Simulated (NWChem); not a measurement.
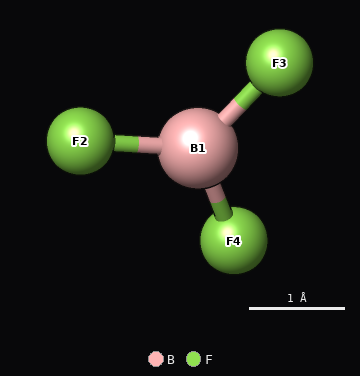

Fig. 1: The structure as given in the input (ball-and-stick view, seen at a tilt; atoms are numbered from 1 in the order of the input). Bond lengths as drawn: B–F 1.30 Å.

## Run report: BF$_{3}$, NMR shielding calculation (part 1 of 4)

- system: BF$_{3}$
- method: OLYP/def2-SVP, RKS, SMD solvent chloroform (NWChem 7.3.0)

The geometry comes from this level: GFN2-xTB.

The input:
```
start run
memory total 2200 mb
geometry units angstrom noautosym nocenter
  zmatrix
    B
    F 1 1.300547
    F 1 1.300602 2 120.01614
    F 1 1.300616 2 120.00244 3 -179.95711
  end
end
basis spherical bse
  * library def2-SVP
end
cosmo
  do_cosmo_smd true
  solvent chcl3
end
dft
  xc optx lyp
  grid medium
  print medium
end
property
  shielding
end
task dft property
```

Run as:
```bash
nwchem run.nw > run.out
```

The program's output:
```
Northwest Computational Chemistry Package (NWChem) 7.3.0
             --------------------------------------------------------

           Job information
           ---------------

    nwchem branch   = 7.3.0
    use scalapack   = T
    input           = run.nw
    prefix          = run.
    data base       = ./run.db
    status          = startup
    nproc           =        1

           Memory information
           ------------------

    heap     =     72089594 doubles =      550.0 Mbytes
    stack    =     72089599 doubles =      550.0 Mbytes
    global   =    144179200 doubles =     1100.0 Mbytes (distinct from heap & stack)
    total    =    288358393 doubles =     2200.0 Mbytes
    verify   = yes
    hardfail = no

           Directory information
           ---------------------

  0 permanent = .
  0 scratch   = .

                                NWChem Input Module
                                -------------------

 Scaling coordinates for geometry "geometry" by  1.889725989
 (inverse scale =  0.529177249)

                             Geometry "geometry" -> ""
                             -------------------------

 Output coordinates in angstroms (scale by  1.889725989 to convert to a.u.)

  No.       Tag          Charge          X              Y              Z
 ---- ---------------- ---------- -------------- -------------- --------------
    1 B                    5.0000     0.00000000     0.00000000     0.00000000
    2 F                    9.0000     0.00000000     0.00000000     1.30054700
    3 F                    9.0000     1.12617114     0.00000000    -0.65061826
    4 F                    9.0000    -1.12633849     0.00084315    -0.65035597

      Atomic Mass
      -----------

      B                 11.009310
      F                 18.998400

 Effective nuclear repulsion energy (a.u.)     112.0111875200

            Nuclear Dipole moment (a.u.)
            ----------------------------
        X                 Y               Z
 ---------------- ---------------- ----------------
    -0.0028461375     0.0143398221    -0.0072661417

                                Z-matrix (user)
                                --------

 Units are Angstrom for bonds and degrees for angles

      Type          Name      I     J     K     L     M      Value
      ----------- --------  ----- ----- ----- ----- ----- ----------
    1 Stretch                  2     1                       1.30055
    2 Stretch                  3     1                       1.30060
    3 Bend                     3     1     2               120.01614
    4 Stretch                  4     1                       1.30062
    5 Bend                     4     1     2               120.00244
    6 Torsion                  4     1     2     3        -179.95711

            XYZ format geometry
            -------------------
     4
 geometry
 B                     0.00000000     0.00000000     0.00000000
 F                     0.00000000     0.00000000     1.30054700
 F                     1.12617114     0.00000000    -0.65061826
 F                    -1.12633849     0.00084315    -0.65035597

 ==============================================================================
                                internuclear distances
 ------------------------------------------------------------------------------
       center one      |      center two      | atomic units |  angstroms
 ------------------------------------------------------------------------------
    2 F                |   1 B                |     2.45768  |     1.30055
    3 F                |   1 B                |     2.45778  |     1.30060
    4 F                |   1 B                |     2.45781  |     1.30062
 ------------------------------------------------------------------------------
                         number of included internuclear distances:          3
 ==============================================================================

 ==============================================================================
                                 internuclear angles
 ------------------------------------------------------------------------------
        center 1       |       center 2       |       center 3       |  degrees
 ------------------------------------------------------------------------------
    2 F                |   1 B                |   3 F                |   120.02
    2 F                |   1 B                |   4 F                |   120.00
    3 F                |   1 B                |   4 F                |   119.98
 ------------------------------------------------------------------------------
                            number of included internuclear angles:          3
 ==============================================================================

 Summary of "ao basis" -> "" (spherical)
 ------------------------------------------------------------------------------
       Tag                 Description            Shells   Functions and Types
 ---------------- ------------------------------  ------  ---------------------
 *                          def2-SVP                  on all atoms

                              NWChem Property Module
                              ----------------------

  itol2e modified to match energy
  convergence criterion.

                                 NWChem DFT Module
                                 -----------------

                      Basis "ao basis" -> "ao basis" (spherical)
                      -----
  [basis functions not shown]

 Summary of "ao basis" -> "ao basis" (spherical)
 ------------------------------------------------------------------------------
       Tag                 Description            Shells   Functions and Types
 ---------------- ------------------------------  ------  ---------------------
 B                          def2-SVP                 6       14   3s2p1d
 F                          def2-SVP                 6       14   3s2p1d

 Summary of "ao basis" -> "ao basis" (spherical)
 ------------------------------------------------------------------------------
       Tag                 Description            Shells   Functions and Types
 ---------------- ------------------------------  ------  ---------------------
 B                          def2-SVP                 6       14   3s2p1d
 F                          def2-SVP                 6       14   3s2p1d

 in cosmo_initialize ...
 calling solv_data for solv:chcl3

 solvent parameters
 solvname_short: chcl3
 solvname_long:  chloroform
 dielec:        4.7113
 dielecinf:     2.0906
 nonaqueous SMD model solvent descriptors
 dielec:        4.7113
 sola:          0.1500
 solb:          0.0200
 solc:          0.0000
 solg:         38.3900
 solh:          0.7500
 soln:          1.4459

          ---------------
          -cosmo- solvent
          ---------------
 Cosmo: York-Karplus, doi: 10.1021/jp992097l
 dielectric constant -eps-     =   4.71
 screen = (eps-1)/(eps    )    =   0.78774
 surface charge correction     = lagrangian

   van der Waals surface
 --------------------------

 ---------- ATOMIC COORDINATES (A.U.) ------------ VDWR(ANG.) --
     1    0.00000000    0.00000000    0.00000000     1.920
     2    0.00000000    0.00000000    2.45767747     1.730
     3    2.12815487    0.00000000   -1.22949024     1.730
     4   -2.12847111    0.00159331   -1.22899457     1.730
 number of segments per atom =        128
 number of   points per atom =        128
 atom (   nspa,  nppa )
 ----------------------
    1 (     44,     0 )       0
    2 (     88,     0 )       0
    3 (     84,     0 )       0
    4 (     84,     0 )       0
 number of -cosmo- surface points =      300
 molecular surface =     79.240 angstrom**2
 molecular volume  =     56.200 angstrom**3
 -lineq- algorithm             =   0
 -bem- low  level              =   3
 -bem- from -octahedral-
 gaussian surface charge width =   4.50000
 degree of switching           =   1.00000
 switching function tolerance  =   0.00010
 atomic radii =
 --------------
    1  5.000  1.920
    2  9.000  1.730
    3  9.000  1.730
    4  9.000  1.730
 ...... end of -cosmo- initialization ......

 nat:                     4
 ixmem:                  1008
 calling mnsol_interface()
 G(SMD-CDS) energy (kcal/mol)  =     0.867
 SMD-CDS SASA (angstrom**2)    =    89.605

  Caching 1-el integrals
  itol2e modified to match energy
  convergence criterion.

            General Information
            -------------------
          SCF calculation type: DFT
          Wavefunction type:  closed shell.
          No. of atoms     :     4
          No. of electrons :    32
           Alpha electrons :    16
            Beta electrons :    16
          Charge           :     0
          Spin multiplicity:     1
          Use of symmetry is: off; symmetry adaption is: off
          Maximum number of iterations:  50
          AO basis - number of functions:    56
                     number of shells:    24
          Convergence on energy requested:  1.00D-07
          Convergence on density requested:  1.00D-05
          Convergence on gradient requested:  5.00D-04

              XC Information
              --------------
                        Slater Exchange Functional  1.052 local
                      OPTX     Exchange Functional  1.432 non-local
              Lee-Yang-Parr Correlation Functional  1.000

             Grid Information
             ----------------
          Grid used for XC integration:  fine
          Radial quadrature: Mura-Knowles
          Angular quadrature: Lebedev.
          Tag              B.-S. Rad. Rad. Pts. Rad. Cut. Ang. Pts.
          ---              ---------- --------- --------- ---------
          B                   0.85       70           6.0       590
          F                   0.50       70           6.0       590
          Grid pruning is: on
          Number of quadrature shells:   280
          Spatial weights used:  Erf1

          Convergence Information
          -----------------------
          Convergence aids based upon iterative change in
          total energy or number of iterations.
          Levelshifting, if invoked, occurs when the
          HOMO/LUMO gap drops below (HL_TOL):  1.00D-02
          DIIS, if invoked, will attempt to extrapolate
          using up to (NFOCK): 10 stored Fock matrices.

                    Damping( 0%)  Levelshifting(0.5)       DIIS
                  --------------- ------------------- ---------------
          dE  on:    start            ASAP                start
          dE off:    2 iters         50 iters            50 iters

      Screening Tolerance Information
      -------------------------------
          Density screening/tol_rho:  1.00D-11
          AO Gaussian exp screening on grid/accAOfunc:  16
          CD Gaussian exp screening on grid/accCDfunc:  20
          XC Gaussian exp screening on grid/accXCfunc:  20
          Schwarz screening/accCoul:  1.00D-08

      Superposition of Atomic Density Guess
      -------------------------------------

 Sum of atomic energies:        -322.38152877

      Non-variational initial energy
      ------------------------------

 Total energy =    -323.328152
 1-e energy   =    -671.661967
 2-e energy   =     236.322628
 HOMO         =      -0.629746
 LUMO         =       0.099811

   Time after variat. SCF:      0.1
   Time prior to 1st pass:      0.1

 Grid_pts file          = ./run.gridpts.0
 Record size in doubles =  12289        No. of grid_pts per rec  =   3070
 Max. records in memory =     61        Max. recs in file   = *********

           Memory utilization after 1st SCF pass:
           Heap Space remaining (MW):       37.78            37782258
          Stack Space remaining (MW):       72.09            72089148

   convergence    iter        energy       DeltaE   RMS-Dens  Diis-err    time
 ---------------- ----- ----------------- --------- --------- ---------  ------
     COSMO gas phase
 d= 0,ls=0.0,diis     1   -324.1222705508 -4.36D+02  2.45D-02  8.21D-01     0.4
 d= 0,ls=0.0,diis     2   -324.0634675213  5.88D-02  1.26D-02  1.87D+00     0.6
 d= 0,ls=0.0,diis     3   -324.2201736351 -1.57D-01  1.62D-03  1.91D-02     0.9
 d= 0,ls=0.0,diis     4   -324.2215034080 -1.33D-03  4.40D-04  1.76D-03     1.1
 d= 0,ls=0.0,diis     5   -324.2216456296 -1.42D-04  1.52D-05  8.20D-07     1.3
 d= 0,ls=0.0,diis     6   -324.2216457126 -8.31D-08  2.33D-06  3.16D-08     1.6

           Memory utilization after 1st SCF pass:
           Heap Space remaining (MW):       37.78            37781034
          Stack Space remaining (MW):       72.09            72089148

   convergence    iter        energy       DeltaE   RMS-Dens  Diis-err    time
 ---------------- ----- ----------------- --------- --------- ---------  ------
     COSMO solvation phase
 d= 0,ls=0.0,diis     1   -324.2229154387 -1.27D-03  6.79D-04  6.11D-04     1.9
 d= 0,ls=0.0,diis     2   -324.2229626354 -4.72D-05  2.90D-04  6.34D-04     2.3
 d= 0,ls=0.0,diis     3   -324.2230167179 -5.41D-05  6.11D-05  5.33D-05     2.6
 d= 0,ls=0.0,diis     4   -324.2230204995 -3.78D-06  1.31D-05  2.71D-06     2.9
 d= 0,ls=0.0,diis     5   -324.2230207091 -2.10D-07  7.92D-07  3.40D-09     3.2
 d= 0,ls=0.0,diis     6   -324.2230207092 -1.22D-10  3.81D-07  2.20D-09     3.6

         Total DFT energy =     -324.223020709196
      One electron energy =     -673.289169694317
           Coulomb energy =      272.710081587889
    Exchange-Corr. energy =      -35.499537210601
 Nuclear repulsion energy =      112.011187519985

             COSMO energy =       -0.155582912151

 Numeric. integr. density =       32.000000052242

     Total iterative time =      3.5s

                                COSMO-SMD solvation results
                                ---------------------------

             internal energy in gas <Psi(g)|H|Psi(g)> =      -324.221645712649
         internal energy in solvent <Psi(s)|H|Psi(s)> =      -324.221536431165
                               delta internal energy  =         0.000109281484 (    0.07 kcal/mol)
   total free energy in solvent <Psi(s)|H+V/2|Psi(s)> =      -324.224402817317
 polarization energy contribution <Psi(s)|V/2|Psi(s)> =        -0.002866386152 (   -1.80 kcal/mol)
    total free energy in solvent including G(SMD-CDS) =      -324.223020709196
                       G(SMD-CDS) energy contribution =         0.001382108121 (    0.87 kcal/mol)
     1 M fixed-concentration free energy of solvation =        -0.001374996547 (   -0.86 kcal/mol)

                       DFT Final Molecular Orbital Analysis
                       ------------------------------------

 Vector    1  Occ=2.000000D+00  E=-2.428884D+01
              MO Center=  1.2D-01,  3.1D-05,  9.5D-01, r^2= 7.8D-01
   Bfn.  Coefficient  Atom+Function         Bfn.  Coefficient  Atom+Function
  ----- ------------  ---------------      ----- ------------  ---------------
    15      0.896664  2 F  s                 29     -0.372169  3 F  s
    43     -0.188178  4 F  s                 16     -0.035356  2 F  s

 Vector    2  Occ=2.000000D+00  E=-2.428882D+01
              MO Center=  1.9D-01,  3.4D-04, -5.9D-01, r^2= 1.3D+00
   Bfn.  Coefficient  Atom+Function         Bfn.  Coefficient  Atom+Function
  ----- ------------  ---------------      ----- ------------  ---------------
    29      0.745939  3 F  s                 43     -0.624176  4 F  s
    15      0.178620  2 F  s                 30     -0.029415  3 F  s

 Vector    3  Occ=2.000000D+00  E=-2.428877D+01
              MO Center= -3.1D-01,  4.8D-04, -3.7D-01, r^2= 1.5D+00
   Bfn.  Coefficient  Atom+Function         Bfn.  Coefficient  Atom+Function
  ----- ------------  ---------------      ----- ------------  ---------------
    43      0.743603  4 F  s                 29      0.531994  3 F  s
    15      0.376883  2 F  s                 44     -0.029522  4 F  s
```

Run time: the NWChem run behind this (4 atoms in its input) took 7.5 s of wall time on one thread of Intel Xeon Platinum 8488C (Sapphire Rapids). The host was shared with other jobs.
